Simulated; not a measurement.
# CuO: convergence and cost

Aim, for CuO: see how the k-point mesh moves the results.

Computed with an electronic-structure code (DFT r2SCAN, scalar-relativistic, plane waves, PAW, unless a step's input says otherwise).

2 further runs of the same task are left out: 1 that didn't finish, 1 set aside as unsound or not needed. Runs told in other sessions of the task aren't counted.

## (1) Starting point

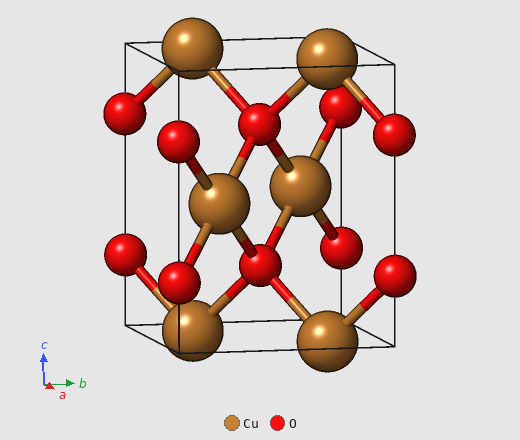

The starting structure, seen slightly off an axis (copper orange, oxygen red). Atoms on the faces are drawn again on the opposite ones. The cell drawn here is the conventional one.

The space group C2/c holds at a tolerance of 0.01 Å; at 0.001 Å the coordinates give P-1. Cell or atoms stand a little off a more symmetric structure (P4_2/mmc at a tolerance of 0.3 Å), so results at this geometry aren't those of that ideal crystal.

As a file:

```xyz
4
Lattice="2.8795 0.0000 0.0000 0.0391 2.8793 0.0000 0.0175 0.0172 5.1763" Properties=species:S:1:pos:R:3 pbc="T T T"
Cu    1.4485    0.0086    2.5882
Cu    0.0195    1.4396    0.0000
O     0.0479    2.8788    1.2947
O     2.8881    0.0177    3.8817
```

The structure comes from the Materials Project (structure only); it is used as listed.

## (2) The base input

Input file input.yaml:

```yaml
crystal:
  lattice:
    - [2.8795009639, 0.0, 0.0]
    - [0.039072758, 2.8792794796, 0.0]
    - [0.0174953863, 0.0172449008, 5.1763391994]
  atoms:
    - { symbol: Cu, position: [0.5, 0.0, 0.5], spin: -0.61 }
    - { symbol: Cu, position: [0.0, 0.5, 0.0], spin: 0.61 }
    - { symbol: O, position: [0.00157603, 0.99832822, 0.2501129] }
    - { symbol: O, position: [0.99842397, 0.00167178, 0.7498871] }
basis:
  ecutwfc: 500
kpoints:
  mp_grid: { grid: [14, 14, 8] }
hamiltonian:
  xc: r2scan
scf:
  occupations: { method: gaussian, width: 0.1 }
output:
  forces: true
  stress: true
  eigenvalues: true
  populations: true
  write_density: true
  write_potential: true
  elf: true
  volumetric_format: npy
magnetization:
  spin_polarized: true
```

Its results, from an earlier run: -3599.3640 eV/atom at zero smearing, pressure -0.18 GPa, largest force 0.014 eV/Å, no gap on the mesh, site moments Cu -0.56, Cu +0.56 μB, in 18 SCF cycles and 13 min.

## (3) K-point mesh: 1×1×1

input.yaml, as its differences from that of step 2:

```diff
@@ -13,3 +13,3 @@
 kpoints:
-  mp_grid: { grid: [14, 14, 8] }
+  mp_grid: { grid: [1, 1, 1] }
 hamiltonian:
@@ -23,6 +23,2 @@
   populations: true
-  write_density: true
-  write_potential: true
-  elf: true
-  volumetric_format: npy
 magnetization:
```

On the command line:

```
$ dft run input.yaml --threads 1 --pin off --max-ram 2560MiB --backend cpu --events-out ev --progress --plain --runs-dir out
```

The log of the run:

```text
Warning: RAYON_NUM_THREADS=1 ignored (pool sized by the plan → 1); use --threads N
Engine: dft, x86_64-unknown-linux-gnu
Pseudopotentials: kind: paw
Pseudopotential: Cu, paw, valence charge 19, recommended cutoff 500 eV (meta_gga), Cu.paw
Pseudopotential: O, paw, valence charge 6, recommended cutoff 500 eV (meta_gga), O.paw
Functional definition: r2SCAN
  parameter k0 = 0.174
  parameter k1 = 0.065
  parameter a1 = 4.9479
  exchange = r2scan_x(k0 = k0, k1 = k1, a1 = a1)
  correlation = r2scan_c
Crystal: 4 atoms, lattice volume = 42.916 Å³
Basis set: ecut = 500 eV, 1087 PW (Γ), exchange–correlation on 96×96×160 points (64 copies of the dense FFT grid, shifted against one another)
Bands: 31, of which v1, the nominal top of the filled ones, is band 25 counted from 1 (24 counted from 0)
Symmetry: 2 space group operations
Space group: P-1 (ITA 2), of the structure as read, at distance tolerance 3.5e-5 Å
Magnetic group: BNS 2.4 (UNI 4), of the structure as read, at distance tolerance 3.5e-5 Å
k-points: 1
Non-local potential: Cu, projectors of the file, l = 0: 3, l = 1: 2, l = 2: 3, l = 3: 1
Non-local potential: O, projectors of the file, l = 0: 2, l = 1: 2, l = 2: 1
PAW form: soft (Blöchl's): semilocal exchange-correlation on the pseudo side does not see the compensation charge
PAW frozen core: Cu, regenerated for the run's functional (the file was generated under x = pbe(κ = 0.804, μ = 0.2195149727645171), c = pbe(β = 0.06672455060314922))
PAW frozen core: O, regenerated for the run's functional (the file was generated under x = pbe(κ = 0.804, μ = 0.2195149727645171), c = pbe(β = 0.06672455060314922))
PAW one-centre angular grid: Cu, 590 points (default); XC on 160 Gauss nodes
PAW one-centre angular grid: O, 302 points (default); XC on 160 Gauss nodes
Initial density: superposition of atomic densities (chi_scale 0.1, normalization cell, long waves kept (reshape's long-wave potential 0.00 eV rms))
Starting moments: Σ|m| = 1.22 μB on 2 of 4 sites
Starting magnetic order: compensated ferrimagnet; no operation exchanges its spin sublattices
Initial wavefunctions: pseudopotential atomic-orbital guess
Functional: x = r2scan, c = r2scan; τ floored in thin density (d = 2e-4 eV/Å³)
iter 1 solved again at ethr=2.70e-3 eV; its pass at ethr=3.10e-3 eV (dr2=1.35e0 eV) is discarded
SCF iter   1: F=—  HF=-14392.979396 eV  |F-HF|=—  |Δ(HF+E_count)|=         —  Δρ=4.81e-2 (↑4.81e-2 ↓4.80e-2)  dr2=1.34e0  dr2_τ=9.72e-2  dr2_m=4.32e-1  M=-0.001 μB ∫|m|=1.480 μB  β_m=0.30  ethr=2.70e-3  ⟨swp⟩=1.0  Hψ=303  notcnv=0
preconditioner: auto → none  [insulator: Δε(μ)=0.278 eV  Ē_g=13.513 eV  σ=0.100 eV  W_gap=0.95  n_scr=16 (ndim 8)  ℏωp=33.1 eV  f_vac=0.003  D(μ)=3.04/eV (n_scr^D=36)  ε∞_Penn≈7.0]
SCF iter   2: F=—  HF=-14393.714330 eV  |F-HF|=—  |Δ(HF+E_count)|=   7.35e-1  Δρ=3.40e-2 (↑3.40e-2 ↓3.38e-2)  dr2=2.34e-1  dr2_τ=1.61e-2  dr2_m=2.96e-1  M=0.000 μB ∫|m|=1.536 μB  β_m=0.30  ethr=2.68e-3  ⟨swp⟩=2.0  Hψ=106  notcnv=0  κ⁻¹=1.0e0(r=1)
spin-set hold released at iteration 2 (site moments show no strong build): the magnetisation degrees of freedom join the quasi-Newton model from the next iteration; the mixer history was kept
SCF iter   3: F=—  HF=-14394.121948 eV  |F-HF|=—  |Δ(HF+E_count)|=   4.08e-1  Δρ=2.52e-2 (↑2.50e-2 ↓2.52e-2)  dr2=1.80e-1  dr2_τ=5.74e-3  dr2_m=1.38e-1  M=-0.000 μB ∫|m|=1.582 μB  β_m=0.30  ethr=4.68e-4  ⟨swp⟩=2.0  Hψ=114  notcnv=0  defer=2  κ⁻¹=1.4e-1(r=2)
SCF iter   4: F=—  HF=-14394.438896 eV  |F-HF|=—  |Δ(HF+E_count)|=   3.17e-1  Δρ=1.25e-2 (↑1.25e-2 ↓1.22e-2)  dr2=2.82e-2  dr2_τ=1.74e-3  dr2_m=3.96e-2  M=0.000 μB ∫|m|=1.610 μB  β_m=0.30  ethr=3.60e-4  ⟨swp⟩=2.0  Hψ=104  notcnv=0  defer=2  κ⁻¹=6.1e-2(r=3)
SCF iter   5: F=—  HF=-14394.543603 eV  |F-HF|=—  |Δ(HF+E_count)|=   1.05e-1  Δρ=4.96e-3 (↑4.96e-3 ↓3.69e-3)  dr2=1.28e-2  dr2_τ=1.04e-4  dr2_m=2.92e-3  M=0.000 μB ∫|m|=1.655 μB  β_m=0.30  ethr=5.64e-5  ⟨swp⟩=2.0  Hψ=120  notcnv=0  defer=4  κ⁻¹=8.4e-3(r=4)
SCF iter   6: F=—  HF=-14394.545113 eV  |F-HF|=—  |Δ(HF+E_count)|=   1.51e-3  Δρ=2.98e-3 (↑2.14e-3 ↓2.98e-3)  dr2=3.89e-3  dr2_τ=3.97e-5  dr2_m=1.30e-3  M=0.000 μB ∫|m|=1.661 μB  β_m=0.30  ethr=2.55e-5  ⟨swp⟩=2.0  Hψ=75  notcnv=0  defer=4  κ⁻¹=2.2e-3(r=5)
SCF iter   7: F=—  HF=-14394.545176 eV  |F-HF|=—  |Δ(HF+E_count)|=   6.32e-5  Δρ=1.76e-3 (↑1.76e-3 ↓1.60e-3)  dr2=1.09e-3  dr2_τ=1.97e-5  dr2_m=7.17e-4  M=0.000 μB ∫|m|=1.664 μB  β_m=0.30  ethr=7.77e-6  ⟨swp⟩=1.0  Hψ=58  notcnv=0  defer=4  κ⁻¹=9.0e-5(r=6)
SCF iter   8: F=—  HF=-14394.545477 eV  |F-HF|=—  |Δ(HF+E_count)|=   3.01e-4  Δρ=4.09e-4 (↑4.04e-4 ↓4.09e-4)  dr2=1.59e-4  dr2_τ=7.77e-7  dr2_m=1.96e-5  M=0.000 μB ∫|m|=1.671 μB  β_m=0.30  ethr=2.17e-6  ⟨swp⟩=2.0  Hψ=90  notcnv=0  defer=4  κ⁻¹=9.6e-6(r=7)
SCF iter   9: F=—  HF=-14394.545471 eV  |F-HF|=—  |Δ(HF+E_count)|=   6.78e-6  Δρ=2.26e-4 (↑2.24e-4 ↓2.26e-4)  dr2=5.31e-5  dr2_τ=2.36e-7  dr2_m=4.22e-6  M=0.000 μB ∫|m|=1.672 μB  β_m=0.30  ethr=3.17e-7  ⟨swp⟩=1.0  Hψ=58  notcnv=0  defer=4  κ⁻¹=2.6e-6(r=8)
SCF iter  10: F=—  HF=-14394.545457 eV  |F-HF|=—  |Δ(HF+E_count)|=   1.39e-5  Δρ=5.09e-5 (↑4.99e-5 ↓5.09e-5)  dr2=3.89e-7  dr2_τ=2.06e-8  dr2_m=7.20e-7  M=0.000 μB ∫|m|=1.674 μB  β_m=0.30  ethr=1.06e-7  ⟨swp⟩=3.0  Hψ=94  notcnv=0  defer=4  κ⁻¹=1.3e-6(r=8)
SCF iter  11: F=—  HF=-14394.545458 eV  |F-HF|=—  |Δ(HF+E_count)|=   1.18e-6  Δρ=3.58e-5 (↑3.58e-5 ↓3.52e-5)  dr2=3.56e-7  dr2_τ=7.91e-9  dr2_m=3.68e-7  M=0.000 μB ∫|m|=1.674 μB  β_m=0.30  ethr=2.00e-10  ⟨swp⟩=8.0  Hψ=256  notcnv=0  κ⁻¹=5.6e-7(r=8)
SCF iter  12: F=—  HF=-14394.545459 eV  |F-HF|=—  |Δ(HF+E_count)|=   8.81e-7  Δρ=1.71e-5 (↑1.71e-5 ↓1.64e-5)  dr2=1.97e-7  dr2_τ=8.87e-10  dr2_m=3.96e-8  M=0.000 μB ∫|m|=1.675 μB  β_m=0.30  ethr=7.12e-10  ⟨swp⟩=2.0  Hψ=99  notcnv=0  κ⁻¹=3.6e-8(r=8)
SCF iter  13: F=—  HF=-14394.545459 eV  |F-HF|=—  |Δ(HF+E_count)|=   1.46e-8  Δρ=5.08e-6 (↑5.08e-6 ↓4.96e-6)  dr2=5.69e-9  dr2_τ=3.02e-10  dr2_m=6.76e-9  M=0.000 μB ∫|m|=1.675 μB  β_m=0.30  ethr=2.00e-10  ⟨swp⟩=4.0  Hψ=221  notcnv=0  κ⁻¹=1.4e-7(r=8)
SCF iter  14: F=-14394.545459 eV  HF=-14394.545459 eV  |F-HF|=1.91e-9  |Δ(HF+E_count)|=   1.64e-8  Δρ=2.53e-6 (↑2.25e-6 ↓2.53e-6)  dr2=1.65e-9  dr2_τ=3.94e-11  dr2_m=1.52e-9  M=0.000 μB ∫|m|=1.675 μB  ethr=1.14e-11  ⟨swp⟩=3.0  Hψ=168  notcnv=0
SCF 1 converged in 14 iterations: F = -14394.545459 eV  dr2 = 1.65e-9
this state was not tested for a lower state beside it, because the mixer in use, unlike msr1, does not test its closes by its own steps (another_mixer; see scf.mixing.algorithm and scf.lower_state_search)
SCF converged after 14 iterations
Magnetization: 0.0000 μB (25.0000 up, 25.0000 down)
Absolute magnetization: 1.7246 μB (∫|ρ↑−ρ↓|, with the PAW one-centre terms)
Spin contamination: 1.0069 ħ² per cell (⟨S²⟩ above its minimum at these occupations)
Per-site moments (μB) at R_I (Å): [(-0.42694233326246517, 0.7983571883277322), (0.42672353309921546, 0.7986000271989621), (0.0001189034759160382, 0.7983571883277322), (0.00011890347591610169, 0.7983571883277323)]
Free energy (F): -14394.545459 eV
Harris-Foulkes:  -14394.545459 eV  (|F-HF|=1.91e-9)
Internal energy: -14394.545459 eV  (E = F + TS)
E sigma→0 (E₀):  -14394.545459 eV
Fermi energy:    12.210284 eV
--- Per-component energies (eV) ---
  E_band       = -973.482247
  E_kinetic    = 951.411824
  E_local      = -10034.095888  (includes V_loc(G=0)·N_el)
  E_nonlocal   = 875.431643
  E_hartree    = 4345.502184
  E_xc         = -310.831706
  E_vxc        = -454.426835  (∫ρ·V_xc dr)
  E_paw        = -3665.601759  (= ΣΔE_a)
  E_vpaw       = -1033.390626  (= ΣTr[D̂ρ^β])
  E_aug_tail   = 0.002536  (compensation charges beyond the density's cutoff)
  E_vtau       = 30.577530  (kinetic-family band-sum trace: ∫τ·v_τ [+ j·A + Jᵃ·Aᵃ] dr)
  E_ewald      = -6555.698196
  E_core_change = -0.666098  (= ΣΔE_core)
  E_smearing   = -0.000000  (= −TS)
  E_closure    = -0.000000  (closes the sum)
  Σ components = -14394.545459   (vs F -14394.545459, Δ=0.00e0)
--- Forces (eV/Å), atoms counted from 1 ---
  atom   1  Cu     0.00000000     0.00000000     0.00000000
  atom   2  Cu     0.00000000     0.00000000     0.00000000
  atom   3  O     -0.01611972     0.01585259    -0.01440285
  atom   4  O      0.01611972    -0.01585259     0.01440285
  max |Σ_I F_I| component: 0.00e0 eV/Å
--- Stress (GPa, compression-positive) ---
      -11.559801      -0.555706      -0.171953
       -0.555729     -11.566874      -0.182138
       -0.171955      -0.182140      15.025121
  P = ⅓ Tr σ = -2.7005 GPa (-27.005 kbar)
--- Band table (eV) ---
  k-point 0 ↑: bands = ["-106.4491", "-105.6524", "-62.3908", "-62.3583", "-61.9604", "-61.7165", "-61.3714", "-61.3166", "-9.2511", "-7.8881", "2.9591", "5.0067", "6.1981", "6.7184", "7.1995", "7.5262", "7.7647", "7.9158", "8.0085", "8.1388", "8.2830", "8.6866", "8.7331", "9.0705", "11.4035", "13.0183", "13.0340", "18.1173", "19.1805", "25.6027", "26.7185"]
  k-point 0 ↓: bands = ["-106.4514", "-105.6508", "-62.3935", "-62.3606", "-61.9620", "-61.7147", "-61.3699", "-61.3150", "-9.2509", "-7.8878", "2.9590", "5.0007", "6.2020", "6.7172", "7.2001", "7.5265", "7.7637", "7.9138", "8.0102", "8.1395", "8.2848", "8.6866", "8.7348", "9.0706", "11.4071", "13.0133", "13.0341", "18.1173", "19.1805", "25.6028", "26.7173"]
--- Löwdin populations: 4 sites ---
  site symbol       q [e]    m [muB]
     0     Cu     18.2065    -0.3526
     1     Cu     18.2072     0.3524
     2      O      6.7035     0.0001
     3      O      6.7035     0.0001
  spilling = 0.003585 (of n_electrons = 50.000000)
```

Run time: 11 s. Hardware: 1 thread of Intel Xeon at 2.50GHz (Skylake/Cascade Lake), shared host; peak memory 0.41 GiB.

This run gives -3598.6364 eV/atom at zero smearing, pressure -2.70 GPa, largest force 0.027 eV/Å and a gap of 1.61 eV on the mesh. Site moments in spheres: Cu -0.43, Cu +0.43 μB; cell moment 0.00 μB. The log warns that the state wasn't tested for a lower one.

## (4) K-point mesh set to 2×2×2

input.yaml, as its differences from that of step 3:

```diff
@@ -13,3 +13,3 @@
 kpoints:
-  mp_grid: { grid: [1, 1, 1] }
+  mp_grid: { grid: [2, 2, 2] }
 hamiltonian:
```

On the command line:

```
$ dft run input.yaml --threads 1 --pin off --max-ram 2560MiB --backend cpu --events-out ev --progress --plain --runs-dir out
```

The log of the run (excerpt; [...] marks lines left out):

```text
Warning: RAYON_NUM_THREADS=1 ignored (pool sized by the plan → 1); use --threads N
[...]
Pseudopotentials: kind: paw
Pseudopotential: Cu, paw, valence charge 19, recommended cutoff 500 eV (meta_gga), Cu.paw
Pseudopotential: O, paw, valence charge 6, recommended cutoff 500 eV (meta_gga), O.paw
Functional definition: r2SCAN
[...]
Crystal: 4 atoms, lattice volume = 42.916 Å³
Basis set: ecut = 500 eV, 1087 PW (Γ), exchange–correlation on 96×96×160 points (64 copies of the dense FFT grid, shifted against one another)
Bands: 31, of which v1, the nominal top of the filled ones, is band 25 counted from 1 (24 counted from 0)
Symmetry: 2 space group operations
Space group: P-1 (ITA 2), of the structure as read, at distance tolerance 3.5e-5 Å
Magnetic group: BNS 2.4 (UNI 4), of the structure as read, at distance tolerance 3.5e-5 Å
k-points: 8
[...]
Starting moments: Σ|m| = 1.22 μB on 2 of 4 sites
[...]
Free energy (F): -14396.796783 eV
[...]
E sigma→0 (E₀):  -14396.796750 eV
Entropy (-TS):   -0.000067 eV (-0.017 meV/atom)
Fermi energy:    11.724793 eV
[...]
--- Forces (eV/Å), atoms counted from 1 ---
  atom   1  Cu     0.00000000     0.00000000     0.00000000
  atom   2  Cu     0.00000000     0.00000000     0.00000000
  atom   3  O      0.00212757    -0.00109980    -0.01551642
  atom   4  O     -0.00212757     0.00109980     0.01551642
[...]
--- Stress (GPa, compression-positive) ---
        6.941695       0.121316       0.013293
        0.121355       6.858108       0.026021
        0.013258       0.026008      -2.352175
  P = ⅓ Tr σ = 3.8159 GPa (38.159 kbar)
--- Band table (eV; the first three rows and the last of 16) ---
[...]
--- Löwdin populations: 4 sites ---
  site symbol       q [e]    m [muB]
     0     Cu     17.8830    -0.4941
     1     Cu     17.8834     0.4941
     2      O      7.0055     0.0000
     3      O      7.0055     0.0000
  spilling = 0.004455 (of n_electrons = 50.000000)
```

Wall time 29 s (1 thread of Intel Xeon at 2.50GHz (Skylake/Cascade Lake), shared host); peak memory 0.43 GiB.

This run gives -3599.1992 eV/atom at zero smearing, pressure 3.82 GPa, largest force 0.016 eV/Å and a gap of 0.46 eV on the mesh. Site moments in spheres: Cu -0.57, Cu +0.57 μB; cell moment 0.00 μB. The log warns that the state wasn't tested for a lower one.

## (5) K-point mesh: 4×4×2

input.yaml, as its differences from that of step 4:

```diff
@@ -13,3 +13,3 @@
 kpoints:
-  mp_grid: { grid: [2, 2, 2] }
+  mp_grid: { grid: [4, 4, 2] }
 hamiltonian:
```

On the command line:

```
$ dft run input.yaml --threads 1 --pin off --max-ram 2560MiB --backend cpu --events-out ev --progress --plain --runs-dir out
```

The log of the run (excerpt; [...] marks lines left out):

```text
Warning: RAYON_NUM_THREADS=1 ignored (pool sized by the plan → 1); use --threads N
[...]
Pseudopotentials: kind: paw
Pseudopotential: Cu, paw, valence charge 19, recommended cutoff 500 eV (meta_gga), Cu.paw
Pseudopotential: O, paw, valence charge 6, recommended cutoff 500 eV (meta_gga), O.paw
Functional definition: r2SCAN
[...]
Crystal: 4 atoms, lattice volume = 42.916 Å³
Basis set: ecut = 500 eV, 1087 PW (Γ), exchange–correlation on 96×96×160 points (64 copies of the dense FFT grid, shifted against one another)
Bands: 31, of which v1, the nominal top of the filled ones, is band 25 counted from 1 (24 counted from 0)
Symmetry: 2 space group operations
Space group: P-1 (ITA 2), of the structure as read, at distance tolerance 3.5e-5 Å
Magnetic group: BNS 2.4 (UNI 4), of the structure as read, at distance tolerance 3.5e-5 Å
k-points: 20 of 32
[...]
Starting moments: Σ|m| = 1.22 μB on 2 of 4 sites
[...]
Free energy (F): -14397.447006 eV
[...]
E sigma→0 (E₀):  -14397.444885 eV
Entropy (-TS):   -0.004243 eV (-1.061 meV/atom)
Fermi energy:    11.289094 eV
[...]
--- Forces (eV/Å), atoms counted from 1 ---
  atom   1  Cu     0.00000000     0.00000000     0.00000000
  atom   2  Cu     0.00000000     0.00000000     0.00000000
  atom   3  O     -0.00274075     0.00422717    -0.01078004
  atom   4  O      0.00274075    -0.00422717     0.01078004
[...]
--- Stress (GPa, compression-positive) ---
       -0.188723      -0.048711      -0.014930
       -0.048711      -0.225093      -0.000454
       -0.014930      -0.000455      -0.840711
  P = ⅓ Tr σ = -0.4182 GPa (-4.182 kbar)
--- Band table (eV; the first three rows and the last of 40) ---
[...]
--- Löwdin populations: 4 sites ---
  site symbol       q [e]    m [muB]
     0     Cu     17.9152    -0.4490
     1     Cu     17.9159     0.4498
     2      O      6.9676     0.0006
     3      O      6.9676     0.0006
  spilling = 0.004675 (of n_electrons = 50.000000)
```

Wall time 50 s (1 thread of Intel Xeon at 2.50GHz (Skylake/Cascade Lake), shared host); peak memory 0.46 GiB.

Result: -3599.3612 eV/atom at zero smearing, pressure -0.42 GPa, largest force 0.012 eV/Å and no gap on the mesh. Site moments in spheres: Cu -0.51, Cu +0.51 μB; cell moment 0.00 μB. The log warns that the state wasn't tested for a lower one.

## (6) K-point mesh set to 4×4×4

input.yaml, as its differences from that of step 5:

```diff
@@ -13,3 +13,3 @@
 kpoints:
-  mp_grid: { grid: [4, 4, 2] }
+  mp_grid: { grid: [4, 4, 4] }
 hamiltonian:
```

On the command line:

```
$ dft run input.yaml --threads 1 --pin off --max-ram 2560MiB --backend cpu --events-out ev --progress --plain --runs-dir out
```

The log of the run (excerpt; [...] marks lines left out):

```text
Warning: RAYON_NUM_THREADS=1 ignored (pool sized by the plan → 1); use --threads N
[...]
Pseudopotentials: kind: paw
Pseudopotential: Cu, paw, valence charge 19, recommended cutoff 500 eV (meta_gga), Cu.paw
Pseudopotential: O, paw, valence charge 6, recommended cutoff 500 eV (meta_gga), O.paw
Functional definition: r2SCAN
[...]
Crystal: 4 atoms, lattice volume = 42.916 Å³
Basis set: ecut = 500 eV, 1087 PW (Γ), exchange–correlation on 96×96×160 points (64 copies of the dense FFT grid, shifted against one another)
Bands: 31, of which v1, the nominal top of the filled ones, is band 25 counted from 1 (24 counted from 0)
Symmetry: 2 space group operations
Space group: P-1 (ITA 2), of the structure as read, at distance tolerance 3.5e-5 Å
Magnetic group: BNS 2.4 (UNI 4), of the structure as read, at distance tolerance 3.5e-5 Å
k-points: 36 of 64
[...]
Starting moments: Σ|m| = 1.22 μB on 2 of 4 sites
[...]
Free energy (F): -14397.450129 eV
[...]
E sigma→0 (E₀):  -14397.448617 eV
Entropy (-TS):   -0.003022 eV (-0.756 meV/atom)
Fermi energy:    11.283883 eV
[...]
--- Forces (eV/Å), atoms counted from 1 ---
  atom   1  Cu     0.00000000     0.00000000     0.00000000
  atom   2  Cu     0.00000000     0.00000000     0.00000000
  atom   3  O     -0.00257592     0.00409422    -0.01202345
  atom   4  O      0.00257592    -0.00409422     0.01202345
[...]
--- Stress (GPa, compression-positive) ---
       -0.031560      -0.025593      -0.004543
       -0.025593      -0.082149       0.010139
       -0.004515       0.010170      -0.550081
  P = ⅓ Tr σ = -0.2213 GPa (-2.213 kbar)
--- Band table (eV; the first three rows and the last of 72) ---
[...]
--- Löwdin populations: 4 sites ---
  site symbol       q [e]    m [muB]
     0     Cu     17.9089    -0.4707
     1     Cu     17.9095     0.4713
     2      O      6.9731     0.0005
     3      O      6.9731     0.0005
  spilling = 0.004708 (of n_electrons = 50.000000)
```

It took 71 s on 1 thread of Intel Xeon at 2.50GHz (Skylake/Cascade Lake), shared host; peak memory 0.52 GiB.

Result: -3599.3622 eV/atom at zero smearing, pressure -0.22 GPa, largest force 0.013 eV/Å and no gap on the mesh. Site moments in spheres: Cu -0.53, Cu +0.54 μB; cell moment 0.00 μB. The log warns that the state wasn't tested for a lower one.

[end of part 1 of 2]
